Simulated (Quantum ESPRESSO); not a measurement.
# Angle-resolved view of monolayer Al2ZnS4, part 3 of 9

How far below the vacuum do the levels of monolayer Al2ZnS4 lie, and where along the normal do they sit?

Quantum ESPRESSO 7.5; DFT, PBEsol, plane waves, ultrasoft GBRV pseudopotentials, scalar-relativistic.

So far. Step 2 (The crystal that the slab is cut from): At this level the gap is 0.37 eV on the k-mesh of the self-consistent run, which can miss the band edges.

## 4. Self-consistent run

The self-consistent run comes first.

scf.in

```
&control
  calculation = 'scf'
  prefix = 'pes'
  outdir = './tmp'
  pseudo_dir = './pp'
  tprnfor = .true.
  tefield = .true.
  dipfield = .true.
/
&system
  ibrav = 0
  nat = 7
  ntyp = 3
  ecutwfc = 40.0
  ecutrho = 200.0
  occupations = 'smearing'
  nbnd = 34
  smearing = 'fd'
  degauss = 0.00147
  edir = 3
  emaxpos = 0.98
  eopreg = 0.04
  eamp = 0.0
/
&electrons
  conv_thr = 4.2e-08
  mixing_beta = 0.3
  electron_maxstep = 120
  mixing_mode = 'local-TF'
/
ATOMIC_SPECIES
S 32.0600 s_pbesol_v1.4.uspp.F.UPF
Al 26.9815 al_pbesol_v1.uspp.F.UPF
Zn 65.3800 zn_pbesol_v1.uspp.F.UPF
CELL_PARAMETERS angstrom
 3.684873630 0.000000000 0.000000000
 -1.842436820 3.191192690 0.000000000
 0.000000000 0.000000000 23.997146260
ATOMIC_POSITIONS crystal
S 0.000000280 -0.000000250 0.684788400
Al 0.666666960 0.333333090 0.646914420
S 0.666666860 0.333333140 0.555339270
Al 0.333333300 0.666666440 0.496899590
S -0.000000020 -0.000000180 0.451531330
Zn -0.000000390 0.000000580 0.344365590
S 0.666666330 0.333333840 0.318915390
K_POINTS automatic
12 12 1 0 0 0
```

The run is started by

```
$ OMP_NUM_THREADS=1 mpirun -n 4 pw.x -nk 4 -in scf.in > scf.out
```

The log of the run:

```text
[banner, memory and clock lines left out]
Program PWSCF v.7.5 starts

          URL

     Presently no symmetry can be used with electric field

     G-vector sticks info

     bravais-lattice index     =            0
     lattice parameter (alat)  =       6.9634  a.u.
     unit-cell volume          =    1904.2845 (a.u.)^3
     number of atoms/cell      =            7
     number of atomic types    =            3
     number of electrons       =        50.00
     number of Kohn-Sham states=           34
     kinetic-energy cutoff     =      40.0000  Ry
     charge density cutoff     =     200.0000  Ry
     scf convergence threshold =      4.2E-08
     mixing beta               =       0.3000
     number of iterations used =            8  local-TF  mixing
     Exchange-correlation= SLA  PW   PSX  PSC
                           (   1   4  10   8   0   0   0)

     celldm(1)=   6.963402  celldm(2)=   0.000000  celldm(3)=   0.000000
     celldm(4)=   0.000000  celldm(5)=   0.000000  celldm(6)=   0.000000

     crystal axes: (cart. coord. in units of alat)
               a(1) = (   1.000000   0.000000   0.000000 )
               a(2) = (  -0.500000   0.866025   0.000000 )
               a(3) = (   0.000000   0.000000   6.512339 )

     reciprocal axes: (cart. coord. in units 2 pi/alat)
               b(1) = (  1.000000  0.577351 -0.000000 )
               b(2) = (  0.000000  1.154701  0.000000 )
               b(3) = (  0.000000 -0.000000  0.153555 )

     PseudoPot. # 1 for S  read from file:
     ./pp/s_pbesol_v1.4.uspp.F.UPF
     Pseudo is Ultrasoft + core correction, Zval =  6.0
     Generated by new atomic code, or converted to UPF format
     Using radial grid of  907 points,  6 beta functions with:
                l(1) =   0
                l(2) =   0
                l(3) =   1
                l(4) =   1
                l(5) =   2
                l(6) =   2
     Q(r) pseudized with  8 coefficients,  rinner =    1.300   1.300   1.300
                                                       1.300   1.300

     PseudoPot. # 2 for Al read from file:
     ./pp/al_pbesol_v1.uspp.F.UPF
     Pseudo is Ultrasoft + core correction, Zval =  3.0
     Generated by new atomic code, or converted to UPF format
     Using radial grid of  893 points,  3 beta functions with:
                l(1) =   0
                l(2) =   1
                l(3) =   2
     Q(r) pseudized with  8 coefficients,  rinner =    0.900   0.900   0.900
                                                       0.900   0.900

     PseudoPot. # 3 for Zn read from file:
     ./pp/zn_pbesol_v1.uspp.F.UPF
     Pseudo is Ultrasoft, Zval = 20.0
     Generated by new atomic code, or converted to UPF format
     Using radial grid of  943 points,  6 beta functions with:
                l(1) =   0
                l(2) =   0
                l(3) =   1
                l(4) =   1
                l(5) =   2
                l(6) =   2
     Q(r) pseudized with  8 coefficients,  rinner =    1.100   1.100   1.100
                                                       1.100   1.100

     atomic species   valence    mass     pseudopotential
     S                 6.00    32.06000     S ( 1.00)
     Al                3.00    26.98150     Al( 1.00)
     Zn               20.00    65.38000     Zn( 1.00)

     No symmetry found

   Cartesian axes

     site n.     atom                  positions (alat units)
         1        S      tau(   1) = (   0.0000004  -0.0000002   4.4595742  )
         2        Al     tau(   2) = (   0.5000004   0.2886748   4.2129260  )
         3        S      tau(   3) = (   0.5000003   0.2886748   3.6165576  )
         4        Al     tau(   4) = (   0.0000001   0.5773498   3.2359786  )
         5        S      tau(   5) = (   0.0000001  -0.0000002   2.9405251  )
         6        Zn     tau(   6) = (  -0.0000007   0.0000005   2.2426255  )
         7        S      tau(   7) = (   0.4999994   0.2886754   2.0768851  )

     number of k points=    74  Fermi-Dirac smearing, width (Ry)=  0.0015
                       cart. coord. in units 2pi/alat
        k(    1) = (   0.0000000   0.0000000   0.0000000), wk =   0.0138889
        k(    2) = (   0.0000000   0.0962251   0.0000000), wk =   0.0277778
        k(    3) = (   0.0000000   0.1924502   0.0000000), wk =   0.0277778
        k(    4) = (   0.0000000   0.2886753   0.0000000), wk =   0.0277778
        k(    5) = (   0.0000000   0.3849004   0.0000000), wk =   0.0277778
        k(    6) = (   0.0000000   0.4811254   0.0000000), wk =   0.0277778
        k(    7) = (   0.0000000  -0.5773505   0.0000000), wk =   0.0138889
        k(    8) = (   0.0833333   0.0481125   0.0000000), wk =   0.0277778
        k(    9) = (   0.0833333   0.1443376   0.0000000), wk =   0.0277778
        k(   10) = (   0.0833333   0.2405627   0.0000000), wk =   0.0277778
        k(   11) = (   0.0833333   0.3367878   0.0000000), wk =   0.0277778
        k(   12) = (   0.0833333   0.4330129   0.0000000), wk =   0.0277778
        k(   13) = (   0.0833333   0.5292380   0.0000000), wk =   0.0277778
        k(   14) = (   0.0833333  -0.5292380   0.0000000), wk =   0.0277778
        k(   15) = (   0.0833333  -0.4330129   0.0000000), wk =   0.0277778
        k(   16) = (   0.0833333  -0.3367878   0.0000000), wk =   0.0277778
[...]
k(   67) = (   0.4166667   0.1443376   0.0000000), wk =   0.0277778
        k(   68) = (  -0.5000000  -0.2886753   0.0000000), wk =   0.0138889
        k(   69) = (  -0.5000000  -0.1924502   0.0000000), wk =   0.0277778
        k(   70) = (  -0.5000000  -0.0962251   0.0000000), wk =   0.0277778
        k(   71) = (  -0.5000000  -0.0000000   0.0000000), wk =   0.0277778
        k(   72) = (  -0.5000000   0.0962251   0.0000000), wk =   0.0277778
        k(   73) = (  -0.5000000   0.1924502   0.0000000), wk =   0.0277778
        k(   74) = (  -0.5000000  -0.8660258   0.0000000), wk =   0.0138889

     Dense  grid:    91057 G-vectors     FFT dimensions: (  32,  32, 216)

     Smooth grid:    64893 G-vectors     FFT dimensions: (  30,  30, 192)

     Initial potential from superposition of free atoms

     starting charge      49.9950, renormalised to      50.0000

     negative rho (up, down):  4.240E-04 0.000E+00

     Adding external electric field

     Computed dipole along edir(3) :
        Dipole                0.0263 Ry au,          0.0668 Debye
        Dipole field          0.0002 Ry au,

        Potential amp.       -0.0151 Ry
        Total length         43.5341 bohr

     Starting wfcs are   37 randomized atomic wfcs

[...]
-3.6923  -2.9081  -2.5630  -2.4437  -2.0208  -1.7138  -0.2529   0.6481
     0.9943   1.4047   2.6596   3.0630   3.3263   3.6980   3.8628   4.4520
     4.8108   4.9464

          k = 0.0000 0.1925 0.0000 (  8046 PWs)   bands (ev):

  -123.7409 -78.0902 -78.0543 -78.0543 -14.9883 -14.3003 -12.8325 -11.4563
    -6.7538  -5.6350  -5.5659  -5.2117  -5.0801  -5.0225  -4.8135  -4.4399
    -3.9051  -3.6202  -2.7878  -2.7209  -2.4720  -1.6801  -0.3455  -0.1316
     0.6732   1.8749   2.6656   3.1120   3.9463   4.1268   4.1795   4.5706
     5.1203   5.3154

          k = 0.0000 0.2887 0.0000 (  8106 PWs)   bands (ev):

  -123.7409 -78.0902 -78.0543 -78.0543 -14.7326 -14.0441 -12.7151 -11.2525
    -6.8148  -5.7028  -5.6103  -5.4951  -5.2140  -5.1453  -5.0198  -4.7557
    -4.1624  -4.1595  -3.1320  -3.0051  -2.6868  -1.7390  -1.3158  -0.0665
     0.2786   1.6116   2.2521   3.2557   4.2097   4.6428   4.6930   4.9534
     5.2836   5.6828

          k = 0.0000 0.3849 0.0000 (  8128 PWs)   bands (ev):

[...]
5.7585   5.9960

          k = 0.0000 0.4811 0.0000 (  8150 PWs)   bands (ev):

[...]
5.7394   6.0623

          k = 0.0000-0.5774 0.0000 (  8148 PWs)   bands (ev):

[...]
5.6186   6.5875

          k = 0.0833 0.0481 0.0000 (  8056 PWs)   bands (ev):

[...]
4.8108   4.9464

          k = 0.0833 0.1443 0.0000 (  8083 PWs)   bands (ev):

[...]
5.1525   5.1808

          k = 0.0833 0.2406 0.0000 (  8108 PWs)   bands (ev):

[...]
5.2557   5.4964

          k = 0.0833 0.3368 0.0000 (  8133 PWs)   bands (ev):

[...]
5.5211   5.8258

          k = 0.0833 0.4330 0.0000 (  8158 PWs)   bands (ev):

[...]
5.9348   6.0515

          k = 0.0833 0.5292 0.0000 (  8154 PWs)   bands (ev):

[...]
5.8817   6.4721

          k = 0.0833-0.5292 0.0000 (  8154 PWs)   bands (ev):

[...]
k = 0.0833-0.4330 0.0000 (  8158 PWs)   bands (ev):

[...]
k = 0.0833-0.3368 0.0000 (  8133 PWs)   bands (ev):

[...]
k = 0.0833-0.2406 0.0000 (  8108 PWs)   bands (ev):

[...]
k = 0.0833-0.1443 0.0000 (  8083 PWs)   bands (ev):

[...]
k = 0.0833-0.0481 0.0000 (  8056 PWs)   bands (ev):

[...]
k = 0.1667 0.0962 0.0000 (  8046 PWs)   bands (ev):

[...]
k = 0.1667 0.1925 0.0000 (  8108 PWs)   bands (ev):

[...]
k = 0.1667 0.2887 0.0000 (  8147 PWs)   bands (ev):

[...]
k = 0.1667 0.3849 0.0000 (  8169 PWs)   bands (ev):

[...]
k = 0.1667-0.4811 0.0000 (  8165 PWs)   bands (ev):

[...]
k = 0.1667-0.3849 0.0000 (  8169 PWs)   bands (ev):

[...]
k = 0.1667-0.2887 0.0000 (  8147 PWs)   bands (ev):

[...]
k = 0.1667-0.1925 0.0000 (  8108 PWs)   bands (ev):

[...]
k = 0.1667-0.0962 0.0000 (  8046 PWs)   bands (ev):

[...]
k = 0.2500-0.4330 0.0000 (  8169 PWs)   bands (ev):

[...]
k = 0.2500-0.3368 0.0000 (  8169 PWs)   bands (ev):

[...]
k = 0.2500-0.2406 0.0000 (  8133 PWs)   bands (ev):

[...]
k = 0.2500-0.1443 0.0000 (  8106 PWs)   bands (ev):

[...]
k = 0.2500-0.0481 0.0000 (  8108 PWs)   bands (ev):

[...]
k = 0.3333-0.3849 0.0000 (  8165 PWs)   bands (ev):

[...]
k = 0.3333-0.2887 0.0000 (  8158 PWs)   bands (ev):

[...]
k = 0.3333-0.1925 0.0000 (  8128 PWs)   bands (ev):

[...]
k = 0.3333-0.0962 0.0000 (  8133 PWs)   bands (ev):

[...]
k = 0.4167 0.2406 0.0000 (  8150 PWs)   bands (ev):

[...]
k = 0.4167 0.3368 0.0000 (  8154 PWs)   bands (ev):

[...]
k = 0.4167 0.4330 0.0000 (  8159 PWs)   bands (ev):

[...]
k = 0.4167 0.5292 0.0000 (  8161 PWs)   bands (ev):

[...]
k = 0.4167 0.6255 0.0000 (  8161 PWs)   bands (ev):

[...]
k = 0.4167 0.7217 0.0000 (  8159 PWs)   bands (ev):

[...]
k = 0.4167-0.3368 0.0000 (  8154 PWs)   bands (ev):

[...]
k = 0.4167-0.2406 0.0000 (  8150 PWs)   bands (ev):

[...]
k = 0.4167-0.1443 0.0000 (  8158 PWs)   bands (ev):

[...]
k = 0.4167-0.0481 0.0000 (  8169 PWs)   bands (ev):

[...]
k = 0.4167 0.0481 0.0000 (  8169 PWs)   bands (ev):

[...]
k = 0.4167 0.1443 0.0000 (  8158 PWs)   bands (ev):

[...]
5.9349   6.0515

          k =-0.5000-0.2887 0.0000 (  8148 PWs)   bands (ev):

[...]
5.6186   6.5875

          k =-0.5000-0.1925 0.0000 (  8154 PWs)   bands (ev):

[...]
5.8817   6.4720

          k =-0.5000-0.0962 0.0000 (  8165 PWs)   bands (ev):

[...]
6.0645   6.2208

          k =-0.5000-0.0000 0.0000 (  8169 PWs)   bands (ev):

[...]
6.1003   6.1799

          k =-0.5000 0.0962 0.0000 (  8165 PWs)   bands (ev):

[...]
6.0645   6.2208

          k =-0.5000 0.1925 0.0000 (  8154 PWs)   bands (ev):

  -123.7409 -78.0902 -78.0544 -78.0543 -14.0830 -13.3828 -12.5530 -10.7914
    -7.7778  -6.8756  -5.6600  -5.4006  -5.3636  -5.1233  -5.0007  -4.8848
    -4.7946  -4.4873  -4.0038  -3.6724  -3.3233  -2.2748  -1.9402  -0.6843
     0.1465   1.1791   1.7347   2.5747   3.9191   4.5735   4.8938   5.6241
     5.8817   6.4721

          k =-0.5000-0.8660 0.0000 (  8148 PWs)   bands (ev):

  -123.7409 -78.0902 -78.0544 -78.0543 -14.0775 -13.3736 -12.5652 -10.7890
    -7.8668  -6.9507  -5.7022  -5.4165  -5.3589  -5.1110  -4.9891  -4.8071
    -4.5967  -4.4009  -4.0398  -3.6503  -3.3406  -2.1489  -1.9560  -0.4177
     0.0897   0.8511   1.4136   2.4129   3.8379   4.6318   4.7814   5.3931
     5.6186   6.5874

     the Fermi energy is     0.9575 ev

!    total energy              =    -571.06262224 Ry
     estimated scf accuracy    <       0.00000002 Ry
     smearing contrib. (-TS)   =      -0.00012749 Ry
     internal energy E=F+TS    =    -571.06249475 Ry

     The total energy is F=E-TS. E is the sum of the following terms:
     one-electron contribution =   -2332.14011192 Ry
     hartree contribution      =    1172.69408293 Ry
     xc contribution           =     -83.77251957 Ry
     ewald contribution        =     672.15493494 Ry
     electric field correction =       0.00111887 Ry

     convergence has been achieved in  23 iterations

     negative rho (up, down):  4.303E-04 0.000E+00

     Forces acting on atoms (cartesian axes, Ry/au):

     atom    1 type  1   force =     0.00000009   -0.00000013    0.00434336
     atom    2 type  2   force =     0.00000010   -0.00000029    0.00013469
     atom    3 type  1   force =     0.00000022   -0.00000015    0.00146736
     atom    4 type  2   force =     0.00000013   -0.00000006   -0.00080895
     atom    5 type  1   force =     0.00000015   -0.00000017   -0.00060010
     atom    6 type  3   force =    -0.00000082    0.00000111   -0.00327977
     atom    7 type  1   force =     0.00000012   -0.00000031   -0.00125659

     Total force =     0.005864     Total SCF correction =     0.000545

     XML data file, charge density, pseudopotentials, collected wavefunctions

                                        0.00s GPU  (    1954 calls)
[key lines of the parts left out:]
Dipole field          0.0027 Ry au,
```

It took 2.6 min on 4 MPI ranks of Intel Xeon Platinum 8488C (Sapphire Rapids), shared host; 11 min of CPU time.

This step gave:

```
free energy  : -7769.7028 eV
Fermi energy : 0.9575 eV
```

## 5. Planar potential and vacuum level

pp.x writes the bare plus Hartree potential and average.x takes its planar mean, whose flat part in the vacuum is the vacuum level.

pp.in

```
&inputpp
  prefix = 'pes'
  outdir = './tmp'
  filplot = 'v.dat'
  plot_num = 11
/
```

average.in

```
1
v.dat
1.0
400
3
3.779
```

The run is started by

```
$ OMP_NUM_THREADS=1 pp.x -in pp.in > pp.out
$ OMP_NUM_THREADS=1 average.x < average.in > average.out
```

The log of the run:

```text
[banner, memory and clock lines left out]
Program POST-PROC v.7.5 starts

          URL

     ./tmp/pes.save/

     IMPORTANT: XC functional enforced from input :
     Exchange-correlation= PBESOL
                           (   1   4  10   8   0   0   0)
     Any further DFT definition will be discarded
     Please, verify this is what you really want

     G-vector sticks info

     negative rho (up, down):  4.303E-04 0.000E+00

     Adding external electric field

     Computed dipole along edir(3) :
        Dipole                0.4118 Ry au,          1.0466 Debye
        Dipole field          0.0027 Ry au,

        Potential amp.       -0.2366 Ry
        Total length         43.5341 bohr

     Calling punch_plot, plot_num =  11

     Adding external electric field

     Computed dipole along edir(3) :
        Dipole                0.4118 Ry au,          1.0466 Debye
        Dipole field          0.0027 Ry au,

        Potential amp.       -0.2366 Ry
        Total length         43.5341 bohr

     Writing data to file  v.dat
     Message from routine chdens:
     namelist plot not found or invalid, exiting
```

Wall time 3.5 s (1 MPI rank).

The planar mean, electrostatic potential oscillates, so the rows of the table below give means over windows of 2.5 Å about each position, cut where the curve ends. Its maxima inside the range that stand out by 2 % of the span (Å: eV): 0.7: 6.58, 9.5: 3.49, 11.5: -8.47, 12.6: -5.29, 14.3: 0.396. Its minima: 7.9: -13.7, 10.9: -11.5, 11.9: -8.93, 13.3: -10.7, 16.3: -14.3.

From the Fermi level. Table of planar mean, electrostatic potential by z; means over each step:

| z (Å) | planar mean, electrostatic potential (eV) |
| --- | --- |
| 0.0 | 6.26 |
| 2.5 | 6.58 |
| 5.0 | 6.51 |
| 7.5 | -4.40 |
| 10.0 | -2.38 |
| 12.5 | -8.11 |
| 15.0 | -6.04 |
| 17.5 | -1.84 |
| 20.0 | 3.22 |
| 22.5 | 3.27 |

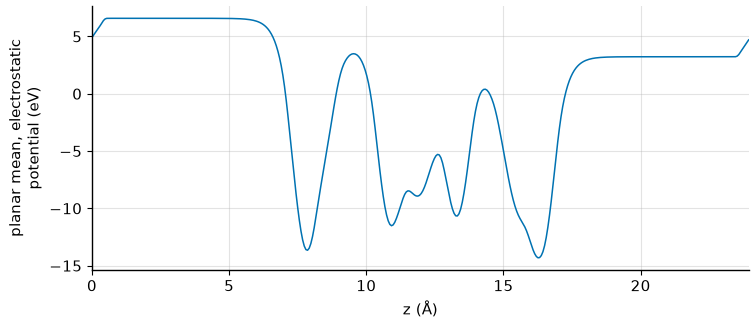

Planar mean, electrostatic potential against z.

(Part 3 of 9 ends here.)

[Logs are printed without paths, hosts, clocks, repeated set-up lines and the standing remarks that a program may print on its own settings, such as how far it seeks lower states.]

[Hosts, paths, dates, database ids (printed as entryN), source tags and the programs' standing remarks are cut or masked in the printed files.]

[Maps of the electrostatic potential energy from the unnamed code leave out the sawtooth potential of an applied field or a dipole correction, so their vacuum need not be flat; work functions include it.]
